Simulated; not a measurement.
## A series of single points on BN

System: BN (Pmn2₁, 8 atoms in the cell).
Method: DFT PBE, scalar-relativistic, plane waves, PAW, PAW set soft_1, no spin polarisation.

The 5 runs differ only in the geometry, by a shift of atoms along one path in a fixed cell. The shift s is measured from run 3: B3 moves along the Cartesian direction (0.00, 0.00, −1.00), and B1, B2, B4, N5, N6, N7 and N8 with it in fixed proportion. The structure derives from an entry of the Crystallography Open Database.

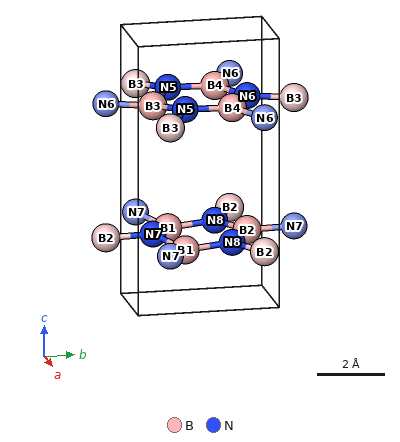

Figure 1. The structure of run 3 (ball-and-stick view of the cell of the calculation, seen slightly off an axis; neighbours outside the cell are drawn fainter; atoms are numbered from 1 in the order of the input). An atom can appear more than once, as a periodic image.

### Input of run 3
```yaml
crystal:
  lattice:
    - [2.511619352, 0.0, 0.0]
    - [0.0, 4.3502523269, 0.0]
    - [0.0, 0.0, 8.4203711562]
  atoms:
    - { symbol: B, position: [0.0, 0.3333333333, 0.2345374987] }
    - { symbol: B, position: [0.5, 0.8333333333, 0.2534915326] }
    - { symbol: B, position: [0.5, 0.1666666667, 0.7345374987] }
    - { symbol: B, position: [1.0, 0.6666666667, 0.7534915326] }
    - { symbol: "N", position: [0.0, 0.3333333333, 0.7570644508] }
    - { symbol: "N", position: [0.5, 0.8333333333, 0.7521742279] }
    - { symbol: "N", position: [0.5, 0.1666666667, 0.2570644508] }
    - { symbol: "N", position: [1.0, 0.6666666667, 0.2521742279] }
basis:
  ecutwfc: 520.0
kpoints:
  mp_grid: { grid: [10, 6, 4] }
hamiltonian:
  xc: pbe
  pseudopotentials: { kind: paw, paw: { folder: soft_1 } }
scf:
  occupations: { method: gaussian, width: 0.05 }
output:
  forces: true
  stress: true
  eigenvalues: true
```

Command:
```bash
dft run input.yaml --threads 2 --pin off --max-ram 4096MiB --backend cpu --events-out ev --progress --plain --runs-dir out
```

Run 4 differs from it as follows:
```diff
-    - { symbol: B, position: [0.0, 0.3333333333, 0.2345374987] }
-    - { symbol: B, position: [0.5, 0.8333333333, 0.2534915326] }
-    - { symbol: B, position: [0.5, 0.1666666667, 0.7345374987] }
-    - { symbol: B, position: [1.0, 0.6666666667, 0.7534915326] }
-    - { symbol: "N", position: [0.0, 0.3333333333, 0.7570644508] }
-    - { symbol: "N", position: [0.5, 0.8333333333, 0.7521742279] }
-    - { symbol: "N", position: [0.5, 0.1666666667, 0.2570644508] }
-    - { symbol: "N", position: [1.0, 0.6666666667, 0.2521742279] }
+    - { symbol: B, position: [0.0, 0.3333333333, 0.2313784931] }
+    - { symbol: B, position: [0.5, 0.8333333333, 0.2566505382] }
+    - { symbol: B, position: [0.5, 0.1666666667, 0.7313784931] }
+    - { symbol: B, position: [1.0, 0.6666666667, 0.7566505382] }
+    - { symbol: "N", position: [0.0, 0.3333333333, 0.757879488] }
+    - { symbol: "N", position: [0.5, 0.8333333333, 0.7513591907] }
+    - { symbol: "N", position: [0.5, 0.1666666667, 0.257879488] }
+    - { symbol: "N", position: [1.0, 0.6666666667, 0.2513591907] }
```

### Results, with one run withheld

```csv
run,shift s of B3 (Å),"free energy per atom, from the lowest run given (meV)",pressure (GPa),gap on the mesh (eV),force along the path (eV/Å)
1,−0.0532,0.00,−0.48,4.15,−1.825
2,−0.0266,9.11,−0.68,3.91,−3.658
3,0.0000,24.34,−1.01,3.64,−5.507
4,0.0266,?,?,?,?
5,0.0532,73.45,−2.06,3.09,−9.280
```

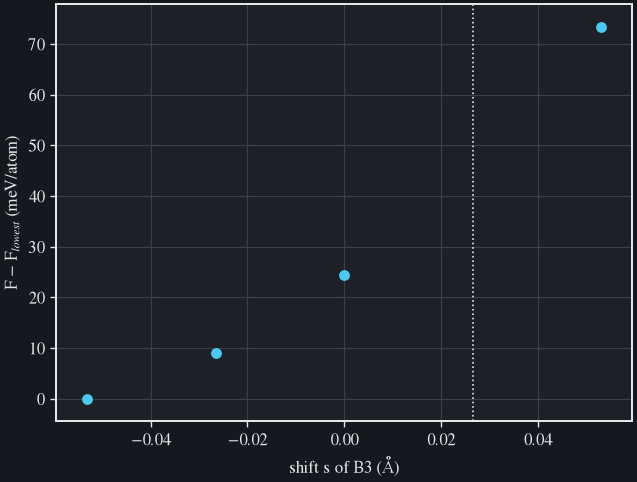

Figure 2. Free energy per atom of the runs given; the dotted line marks run 4.

Estimate the energy of run 4 from the others.

A quadratic polynomial in the coordinate, fitted to the 4 runs given, misses them by at most 0.02 meV per atom. With x = s + 0.0066, it reads F = 19.991 + 632.52 x + 4371.3 x² (meV per atom). At run 4 it gives 45.81 meV per atom, and the run itself gives 45.76. The slope of the fit gives a force −dF/ds of −7.382 eV/Å along the path (summed over the atoms that move), and the printed forces give −7.379 eV/Å. The fit has no minimum inside this range. The gap on the mesh goes, without turning, from 4.15 eV in run 1 to 3.09 eV in run 5; run 4 has 3.37 eV. These are gaps of this functional on this mesh, which can miss the band edges; they aren't the measured gap.

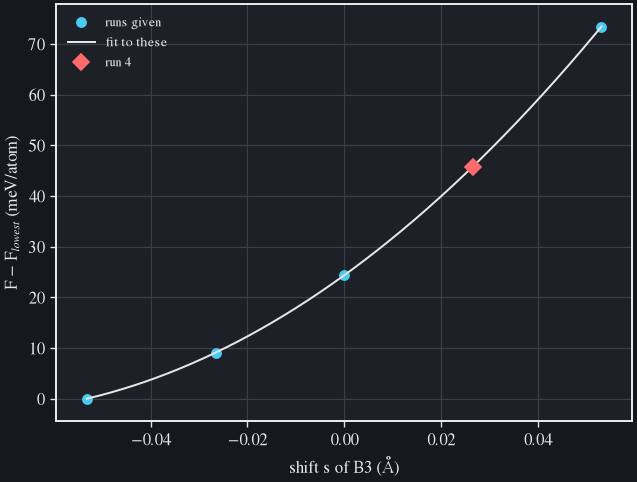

Figure 3. The fit and the withheld run.

### Output, shortened to warnings, some set-up lines, iterations and results (run 4)
```
Basis set: ecut = 520 eV, 2511 PW (Γ), exchange–correlation on 40×72×128 points (8 copies of the dense FFT grid, shifted against one another)
Symmetry: 4 space group operations
k-points: 72 of 240 (time reversal used)
Initial density: superposition of atomic densities (chi_scale 0.1, normalization cell, long waves kept (reshape's long-wave potential 0.03 eV rms))
[...]
SCF iter   1: F=—  HF=-2174.725854 eV  |F-HF|=—  |Δ(HF+E_count)|=         —  Δρ=1.28e-1  dr2=1.58e1  ethr=3.10e-3  ⟨swp⟩=6.4  Hψ=9020  notcnv=0  defer=6
SCF iter   2: F=—  HF=-2169.771753 eV  |F-HF|=—  |Δ(HF+E_count)|=    4.95e0  Δρ=6.55e-2  dr2=2.27e0  ethr=3.10e-3  ⟨swp⟩=3.5  Hψ=4836  notcnv=0  defer=262
SCF iter   3: F=—  HF=-2169.189234 eV  |F-HF|=—  |Δ(HF+E_count)|=   5.83e-1  Δρ=2.13e-2  dr2=2.47e-1  ethr=3.10e-3  ⟨swp⟩=2.1  Hψ=3340  notcnv=0  defer=125
SCF iter   4: F=—  HF=-2169.155279 eV  |F-HF|=—  |Δ(HF+E_count)|=   3.40e-2  Δρ=6.91e-3  dr2=2.25e-2  ethr=7.73e-4  ⟨swp⟩=3.2  Hψ=2992  notcnv=0  defer=125
SCF iter   5: F=—  HF=-2169.156022 eV  |F-HF|=—  |Δ(HF+E_count)|=   7.43e-4  Δρ=1.88e-3  dr2=3.07e-3  ethr=7.05e-5  ⟨swp⟩=2.6  Hψ=2824  notcnv=0  defer=127
SCF iter   6: F=—  HF=-2169.155447 eV  |F-HF|=—  |Δ(HF+E_count)|=   5.76e-4  Δρ=2.92e-4  dr2=6.93e-5  ethr=9.59e-6  ⟨swp⟩=2.1  Hψ=2419  notcnv=0  defer=55
SCF iter   7: F=—  HF=-2169.155431 eV  |F-HF|=—  |Δ(HF+E_count)|=   1.60e-5  Δρ=9.43e-5  dr2=4.62e-6  ethr=2.17e-7  ⟨swp⟩=2.0  Hψ=2569  notcnv=0  defer=55
SCF iter   8: F=—  HF=-2169.155433 eV  |F-HF|=—  |Δ(HF+E_count)|=   1.92e-6  Δρ=4.00e-5  dr2=4.60e-7  ethr=1.44e-8  ⟨swp⟩=2.2  Hψ=2427  notcnv=0  defer=55
SCF iter   9: F=-2169.155433 eV  HF=-2169.155433 eV  |F-HF|=1.60e-8  |Δ(HF+E_count)|=   5.28e-7  Δρ=6.92e-6  dr2=1.40e-8  ethr=3.13e-10  ⟨swp⟩=11.2  Hψ=8547  notcnv=0
SCF 1 converged in 9 iterations: F = -2169.155433 eV  dr2 = 1.40e-8
SCF converged after 9 iterations
Free energy (F): -2169.155433 eV
Harris-Foulkes:  -2169.155433 eV  (|F-HF|=1.60e-8)
Internal energy: -2169.155433 eV  (E = F + TS)
E sigma→0 (E₀):  -2169.155433 eV
Fermi energy:    4.225924 eV
--- Per-component energies (eV) ---
  E_band       = -145.075362
  E_kinetic    = 720.773607
  E_local      = -1854.525559  (includes V_loc(G=0)·N_el)
  E_nonlocal   = 172.261343
  E_hartree    = 681.451214
  E_xc         = -366.579433
  E_vxc        = -451.957714  (∫ρ·V_xc dr)
  E_paw        = -827.592569  (= ΣΔE_a)
  E_vpaw       = -94.529274  (= ΣTr[D̂ρ^β])
  E_aug_tail   = -0.000108  (compensation charges beyond the density's cutoff)
  E_ewald      = -694.943928
  E_smearing   = -0.000000  (= −TS)
  E_closure    = -0.000000  (closes the sum)
  Σ components = -2169.155433   (vs F -2169.155433, Δ=0.00e0)
--- Forces (eV/Å), atoms counted from 1 ---
  atom   1  B      0.00000000    -0.20725739     2.92524135
  atom   2  B      0.00000000    -0.04442755    -0.46333650
  atom   3  B      0.00000000     0.20725739     2.92524135
  atom   4  B      0.00000000     0.04442755    -0.46333650
  atom   5  N      0.00000000    -0.36927028    -1.81448859
  atom   6  N      0.00000000     0.12341024    -0.64733385
  atom   7  N      0.00000000     0.36927028    -1.81448859
  atom   8  N      0.00000000    -0.12341024    -0.64733385
  max |Σ_I F_I| component: 1.65e-4 eV/Å
--- Stress (GPa, compression-positive) ---
       -1.047263       0.000000      -0.000000
        0.000000      -1.168141      -0.000000
       -0.000000      -0.000000      -2.212184
  P = ⅓ Tr σ = -1.4759 GPa (-14.759 kbar)
```

Run times: 5 timed runs behind this (PBE single point; inputs of 8 atoms) needed 19 to 20 s of wall time each (median 19 s), on 2 threads of Arm Neoverse N1. The hosts were shared, so the times are rough. The program was a development build.
